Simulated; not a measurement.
A structure file:

```xyz
6
Lattice="3.7235 0.0000 0.0000 -1.8617 3.2246 0.0000 0.0000 0.0000 10.7128" Properties=species:S:1:pos:R:3 pbc="T T T"
P     0.0000    0.0000    2.4047
Sb    1.8617    1.0749    1.1662
P     1.8617    1.0749    5.9756
Sb    0.0000    2.1497    4.7371
P     0.0000    2.1497    9.5465
Sb    0.0000    0.0000    8.3081
```

> Summarise the structure in words.

The solid is SbP. It belongs to space group R3m (No. 160) and has a rhombohedral (trigonal R) lattice. Cell content 3 Sb, 3 P; Z = 3. The coordination, counted out to bonding distance, is Sb 3 and P 3.

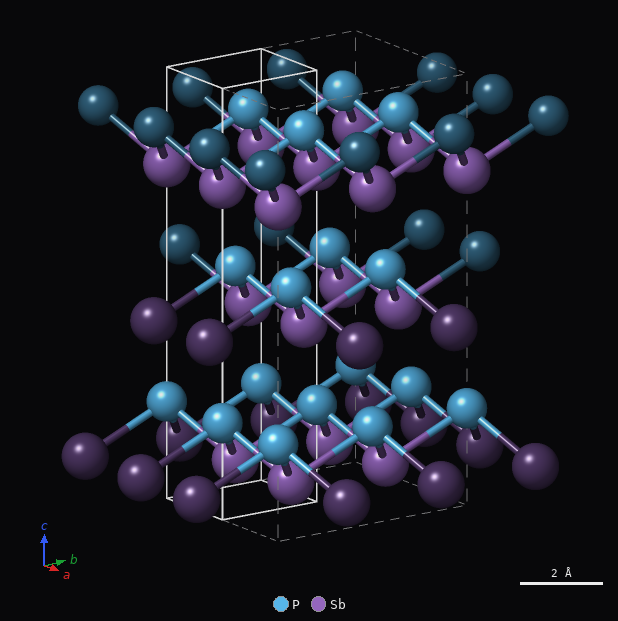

The crystal in a ball-and-stick representation, seen slightly off an axis. A block of 2×2×1 cells is shown, with one conventional unit cell in solid outline. The first bonded neighbours in the surrounding cells are also shown, in fainter colours.

Source of the structure: a structure listed in the Materials Project, with elements exchanged, so it need not be a known form of the compound. The cell was then strained or its atoms displaced on purpose. It was run through an electronic-structure code as a DFT input.

At this level of theory the cell isn't at rest (compressed, at 15 GPa and forces up to 1.8 eV/Å), so its distances can differ from those at equilibrium, the more so the softer the solid.

The PBE single point behind this (2 atoms in its input) took 18 s of wall time on one thread (processor not recorded). The program was a development build.
